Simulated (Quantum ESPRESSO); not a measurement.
# Vibrational modes of PbI₂

PbI₂, trigonal, space group P3̄m1 (No. 164). Drawn are two of the zone-centre modes. The arrows give direction and relative size of each atom's displacement. Modes computed with PBEsol in Quantum ESPRESSO (a plane-wave cutoff of 952 eV and 6 × 6 × 4 k-points), at the computed lattice constants.

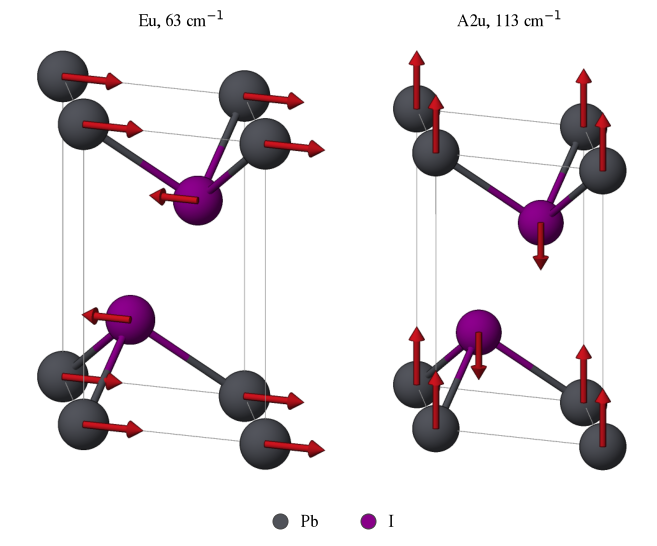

The Eu mode at 63 cm⁻¹ is twofold, so the motion can also point elsewhere; in it Pb has 55 % of the kinetic energy. It absorbs infrared light. The A2u mode at 113 cm⁻¹: Pb has 55 % of the kinetic energy. The electric field that a polar vibration sets up near the zone centre splits off a longitudinal mode at a higher frequency, which isn't drawn here.

Its layers are held together partly by dispersion forces, which PBEsol leaves out, so spacings and soft modes between them are uncertain.

Measured cost of this study's runs, whether or not they are used above (PBEsol, PbI2, 3 atoms, k-mesh 6×6×4, cutoff 70 Ry), on shared hosts:

| program | run | hardware | wall time |
| --- | --- | --- | --- |
| Quantum ESPRESSO's pw.x | SCF | 4 MPI ranks of Intel Xeon 6975P-C (Granite Rapids) | 11 s |
| Quantum ESPRESSO's ph.x | phonons by linear response | 4 MPI ranks of Intel Xeon 6975P-C (Granite Rapids) | 5.1 min |
| Quantum ESPRESSO's dynmat.x | zone-centre modes, IR and Raman | 1 thread of Intel Xeon 6975P-C (Granite Rapids) | 0.71 s |

Each time is that of one step. Some steps read the files of earlier runs, which need not all be listed here.

[This study's Quantum ESPRESSO runs used version 7.5.]
